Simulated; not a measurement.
# MgBr− (quintet): correlated methods under varied settings

Aim: run MgBr− (quintet) at one geometry under a spread of methods and options, and see what each costs and gives.

Program: an electronic-structure code, Gaussian basis. Level of theory: the settings change from run to run. These are calculated values, not measurements.

25 further runs of the same task are left out: 10 for a known fault of the program, 6 that didn't finish, 9 set aside as unsound or not needed. Runs told in other sessions of the task aren't counted.

## 1. The geometry

The geometry is a PBE0/def2-TZVPD stationary point (not a proven minimum) of the parent state, kept for this charge and spin. No spin-orbit coupling is included. The filled d shell of Br may be among the frozen orbitals whatever the setting's name suggests.

2 atoms, charge -1, spin multiplicity 5.

Atoms are counted from 1 here; the program's logs count them from 0.

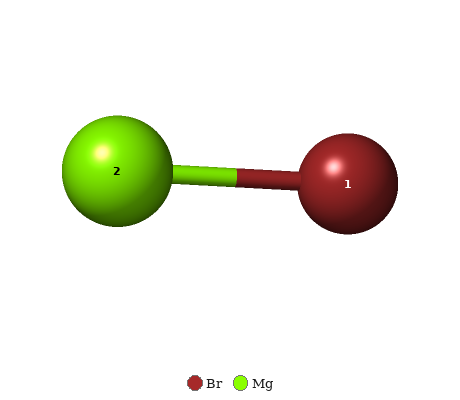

The structure; bromine red, magnesium green; atoms are numbered from 1 in the order of the file.

Geometry (Å):

```xyz
2
charge -1, multiplicity 5
Br    0.0000    0.0000    0.0000
Mg    0.0000    0.0000    2.4749
```

## 2. MRCISD+Q(relaxed)(8,7)/STO-3G

The input, in.yaml:

```yaml
crystal:
  periodic: [false, false, false]
  atoms:
    - {symbol: Br, position_ang: [0.000000, 0.000000, 0.000000]}
    - {symbol: Mg, position_ang: [0.000000, 0.000000, 2.474900]}
basis:
  gaussian: {orbitals: STO-3G}
total_charge: -1
magnetization: {spin_polarized: false, initial_magnetization: 4}
correlation: {method: fic_mrcisd_q_relaxed, electrons: valence, active_space: {window: {electrons: 8, orbitals: 7}, states: [{multiplicity: 5, weights: [1, 1]}, {multiplicity: 7, weights: [1]}]}}
scf: {lower_state_search: off}
```

On the command line:

```sh
$ dft run in.yaml --threads 1 --pin off --events-out ev --progress --plain --max-ram 2393MiB
```

The log of the run (excerpt; [...] marks lines left out):

```text
Functional definition: HF
  name "HF"
  cite "Fock, Z. Phys. 61, 126 (1930) doi:10.1007/BF01340294"
  parent pbe
[...]
343 factors; integrals over basis functions are off by at most 9.2e-8 eV
[...]
mean field -74582.87160818 eV, -2740.8699775144 hartree, gradient 1.0e-6 eV, S^2 6.000000; 0 other end points of the search recorded, 0 dependent functions left out
reference -74582.87160818 eV, -2740.8699775144 hartree; 26, 22 occupied and 1, 5 virtual orbitals, 343 factors
state -74582.97367266 eV, -2740.8737283148 hartree
state -74582.88495994 eV, -2740.8704681826 hartree
contracted CI cycle   1: correlation -0.00000000 eV, -0.0000000000 hartree, residual 6.54e0 eV
contracted CI cycle   2: correlation -0.32321487 eV, -0.0118779273 hartree, residual 7.33e-1 eV
contracted CI cycle   3: correlation -0.33321596 eV, -0.0122454605 hartree, residual 1.01e-1 eV
contracted CI cycle   4: correlation -0.33404954 eV, -0.0122760942 hartree, residual 1.24e-1 eV
contracted CI cycle   5: correlation -0.33433335 eV, -0.0122865239 hartree, residual 3.54e-2 eV
contracted CI cycle   6: correlation -0.33435150 eV, -0.0122871910 hartree, residual 7.72e-3 eV
contracted CI cycle   7: correlation -0.33435254 eV, -0.0122872293 hartree, residual 1.99e-3 eV
state -74582.97367266 eV, -2740.8737283148 hartree; corrected -74583.30929673 eV, -2740.8860622720 hartree
contracted CI cycle   1: correlation 0.00000000 eV, 0.0000000000 hartree, residual 6.49e0 eV
contracted CI cycle   2: correlation -0.31568513 eV, -0.0116012145 hartree, residual 7.31e-1 eV
contracted CI cycle   3: correlation -0.32464132 eV, -0.0119303485 hartree, residual 5.85e-2 eV
contracted CI cycle   4: correlation -0.32467582 eV, -0.0119316164 hartree, residual 8.27e-3 eV
contracted CI cycle   5: correlation -0.32467651 eV, -0.0119316417 hartree, residual 1.12e-3 eV
state -74582.88495994 eV, -2740.8704681826 hartree; corrected -74583.21050171 eV, -2740.8824316219 hartree
state -74558.11817980 eV, -2739.9603058000 hartree
contracted CI cycle   1: correlation 0.00000000 eV, 0.0000000000 hartree, residual 4.59e0 eV
contracted CI cycle   2: correlation -0.24859610 eV, -0.0091357382 hartree, residual 2.07e-1 eV
contracted CI cycle   3: correlation -0.24925105 eV, -0.0091598071 hartree, residual 2.44e-2 eV
contracted CI cycle   4: correlation -0.24926483 eV, -0.0091603136 hartree, residual 3.90e-3 eV
contracted CI cycle   5: correlation -0.24926510 eV, -0.0091603234 hartree, residual 1.01e-3 eV
state -74558.11817980 eV, -2739.9603058000 hartree; corrected -74558.36833971 eV, -2739.9694990072 hartree
Total energy: -74574.96271272 eV, -2740.5793309670 hartree
Checks for a lower state left out: stability, starts, cluster_reference, orbital_swaps, neighbouring_geometries, increment
```

Wall time 1.8 s (1 thread of Arm Neoverse V1, shared host).

From the report: 75 determinants; active occupations (of the averaged states) 2.00, 1.34, 1.33, 1.00, 1.00, 1.00, 0.34.

## 3. NEVPT4(SD)(8,6)/def2-SVP

The input, in.yaml:

```yaml
crystal:
  periodic: [false, false, false]
  atoms:
    - {symbol: Br, position_ang: [0.000000, 0.000000, 0.000000]}
    - {symbol: Mg, position_ang: [0.000000, 0.000000, 2.474900]}
basis:
  gaussian: {orbitals: def2-SVP}
total_charge: -1
magnetization: {spin_polarized: false, initial_magnetization: 4}
correlation: {method: fic_nevpt4_sd, electrons: outside_noble_gas, active_space: {window: {electrons: 8, orbitals: 6}}}
```

Same command.

The log of the run (excerpt; [...] marks lines left out):

```text
Functional definition: HF
  name "HF"
  cite "Fock, Z. Phys. 61, 126 (1930) doi:10.1007/BF01340294"
  parent pbe
[...]
450 factors; integrals over basis functions are off by at most 3.2e-4 eV
[...]
mean field -75416.50089665 eV, -2771.5052888114 hartree, gradient 3.6e-6 eV, S^2 6.000000; 11 other end points of the search recorded, 0 dependent functions left out
reference -75416.50089665 eV, -2771.5052888114 hartree; 26, 22 occupied and 24, 28 virtual orbitals, 450 factors
state -75416.50242749 eV, -2771.5053450689 hartree
state -75416.50242749 eV, -2771.5053450689 hartree; corrected -75420.12151676 eV, -2771.6383441464 hartree
WARN: 2 active orbitals are nearly empty or full. The corrections depend on them more than the energy does, and are more stable in an active space without them
Total energy: -75420.12151676 eV, -2771.6383441464 hartree
```

It took 5.5 s on 1 thread of Arm Neoverse V1, shared host.

From the report: 4 determinants; active occupations 2.00, 2.00, 1.00, 1.00, 1.00, 1.00. The report marks this result as in doubt.

## 4. CCSD on ROHF/STO-3G

The input, in.yaml:

```yaml
crystal:
  periodic: [false, false, false]
  atoms:
    - {symbol: Br, position_ang: [0.000000, 0.000000, 0.000000]}
    - {symbol: Mg, position_ang: [0.000000, 0.000000, 2.474900]}
basis:
  gaussian: {orbitals: STO-3G}
total_charge: -1
magnetization: {spin_polarized: false, initial_magnetization: 4}
correlation: {method: ccsd, electrons: valence}
output: {forces: true}
```

Launched as before.

The log of the run (excerpt; [...] marks lines left out):

```text
Functional definition: HF
  name "HF"
  cite "Fock, Z. Phys. 61, 126 (1930) doi:10.1007/BF01340294"
  parent pbe
[...]
259 factors; integrals over basis functions are off by at most 7.6e-5 eV
[...]
mean field -74582.96778433 eV, -2740.8735119229 hartree, gradient 9.2e-7 eV, S^2 6.000000; 10 other end points of the search recorded, 0 dependent functions left out
[...]
determinant -74582.96778433 eV, -2740.8735119229 hartree, with singles and doubles -74583.30956575 eV, -2740.8860721584 hartree
determinant -74582.87111919 eV, -2740.8699595445 hartree, with singles and doubles -74583.21023272 eV, -2740.8824217370 hartree
determinant -74580.44375337 eV, -2740.7807554960 hartree, with singles and doubles -74580.76249829 eV, -2740.7924691558 hartree
determinant -74580.03423575 eV, -2740.7657060010 hartree, with singles and doubles -74580.36361629 eV, -2740.7778105126 hartree
[...]
determinant -74582.96778433 eV, -2740.8735119229 hartree, with singles and doubles -74583.30957731 eV, -2740.8860725834 hartree
determinant -74582.87111919 eV, -2740.8699595445 hartree, with singles and doubles -74583.21030927 eV, -2740.8824245500 hartree
10 core orbitals not correlated: weight in the atoms' cores, before any rotation towards them, 1.000 or more for the frozen orbitals, at most 0.000 for the correlated occupied ones
reference -74582.96778433 eV, -2740.8735119229 hartree; 16, 12 occupied and 1, 5 virtual orbitals, 259 factors
second order -0.30098695 eV of doubles, -0.00376945 eV of singles
cycle   1  -0.34179493 eV  change   -1.9e-6 eV  update   4.1e-6
[...]
cycle   6  -0.34179936 eV  change   -1.6e-8 eV  update   1.1e-8
[...]
Total energy: -74583.30958369 eV, -2740.8860728176 hartree
Atom 0 at     0.000000     0.000000     0.000000 Å, force    -0.000000    -0.000000    -2.801856 eV/Å
Atom 1 at     0.000000     0.000000     2.474900 Å, force     0.000000     0.000000     2.801856 eV/Å
Dipole moment:    -0.000000     0.000000    -1.942014 e Å
```

It took 1.8 s on 1 thread of Arm Neoverse V1, shared host.

From the report: correlation -0.3418 eV; T1 0.002; largest double amplitude 0.03.

## 5. CCSD/6-31G

The input, in.yaml:

```yaml
crystal:
  periodic: [false, false, false]
  atoms:
    - {symbol: Br, position_ang: [0.000000, 0.000000, 0.000000]}
    - {symbol: Mg, position_ang: [0.000000, 0.000000, 2.474900]}
basis:
  gaussian: {orbitals: 6-31G, fitting: {mean_field: def2-universal-jkfit}}
total_charge: -1
magnetization: {spin_polarized: true, initial_magnetization: 4}
hamiltonian: {xc: {name: PBE}}
correlation: {method: ccsd, electrons: outside_noble_gas}
output: {forces: true}
```

Launched as before.

The log of the run (excerpt; [...] marks lines left out):

```text
Functional definition: PBE
  name "PBE"
  cite "Perdew, Burke & Ernzerhof, Phys. Rev. Lett. 77, 3865 (1996) doi:10.1103/PhysRevLett.77.3865"
  parent pbe
[...]
378 factors; integrals over basis functions are off by at most 1.6e-2 eV
[...]
mean field -75461.72906318 eV, -2773.1673932747 hartree, gradient 2.3e-6 eV, S^2 6.000207; 18 other end points of the search recorded, 0 dependent functions left out
19 core orbitals not correlated: weight in the atoms' cores, before any rotation towards them, 1.000 or more for the frozen orbitals, at most 0.000 for the correlated occupied ones
reference -75416.70991830 eV, -2771.5129702157 hartree; 7, 3 occupied and 16, 20 virtual orbitals, 378 factors
second order -0.84645543 eV of doubles, -0.10203876 eV of singles
cycle   1  -1.08417018 eV  change   -1.4e-1 eV  update   3.2e-2
[...]
cycle  15  -1.13962478 eV  change   -2.1e-8 eV  update   1.4e-7
[...]
Total energy: -75417.84954308 eV, -2771.5548506539 hartree
Atom 0 at     0.000000     0.000000     0.000000 Å, force     0.000000     0.000000    -2.623008 eV/Å
Atom 1 at     0.000000     0.000000     2.474900 Å, force    -0.000000    -0.000000     2.623008 eV/Å
Dipole moment:     0.000000    -0.000000    -2.498090 e Å
```

Wall time 11 s (1 thread of Arm Neoverse V1, shared host).

From the report: ⟨S²⟩ of the determinant 6.000 (pure quintet: 6.00); correlation -1.1396 eV; T1 0.018; largest double amplitude 0.05. The orbitals are Kohn-Sham ones, so correlation energy and T1 don't compare with those on Hartree-Fock orbitals.

## 6. BCCD on ROHF/6-31G

The input, in.yaml:

```yaml
crystal:
  periodic: [false, false, false]
  atoms:
    - {symbol: Br, position_ang: [0.000000, 0.000000, 0.000000]}
    - {symbol: Mg, position_ang: [0.000000, 0.000000, 2.474900]}
basis:
  gaussian: {orbitals: 6-31G}
total_charge: -1
magnetization: {spin_polarized: false, initial_magnetization: 4}
hamiltonian: {pseudopotentials: {relativity: none}}
correlation: {method: bccd, electrons: outside_noble_gas}
scf: {lower_state_search: full}
```

The command is unchanged.

The log of the run (excerpt; [...] marks lines left out):

```text
Functional definition: HF
  name "HF"
  cite "Fock, Z. Phys. 61, 126 (1930) doi:10.1007/BF01340294"
  parent pbe
[...]
392 factors; integrals over basis functions are off by at most 4.0e-4 eV
[...]
mean field -75417.03392720 eV, -2771.5248773231 hartree, gradient 6.0e-6 eV, S^2 6.000000; 20 other end points of the search recorded, 0 dependent functions left out
[...]
determinant -75417.03392720 eV, -2771.5248773231 hartree, with singles and doubles -75418.02806597 eV, -2771.5614112488 hartree
determinant -75416.20286405 eV, -2771.4943363156 hartree, with singles and doubles -75417.20456050 eV, -2771.5311479810 hartree
determinant -75415.93726316 eV, -2771.4845756629 hartree, with singles and doubles -75417.01887376 eV, -2771.5243241193 hartree
determinant -75415.80727514 eV, -2771.4797986912 hartree, with singles and doubles -75416.89206800 eV, -2771.5196640934 hartree
determinant -75414.96998567 eV, -2771.4490288709 hartree, with singles and doubles -75416.03486140 eV, -2771.4881623319 hartree
19 core orbitals not correlated: weight in the atoms' cores, before any rotation towards them, 1.000 or more for the frozen orbitals, at most 0.000 for the correlated occupied ones
reference -75417.03392720 eV, -2771.5248773231 hartree; 7, 3 occupied and 16, 20 virtual orbitals, 392 factors
second order -0.81047206 eV of doubles, -0.01233897 eV of singles
cycle   1  -1.00984839 eV  change   -2.1e-1 eV  update   9.3e-3
[...]
cycle   9  -1.01459444 eV  change   -9.0e-7 eV  update   1.2e-5
Total energy: -75418.04852164 eV, -2771.5621629809 hartree
```

Wall time 6.5 s (1 thread of Arm Neoverse V1, shared host).

From the report: correlation -1.0146 eV; largest double amplitude 0.05.

[end of part 1 of 2]
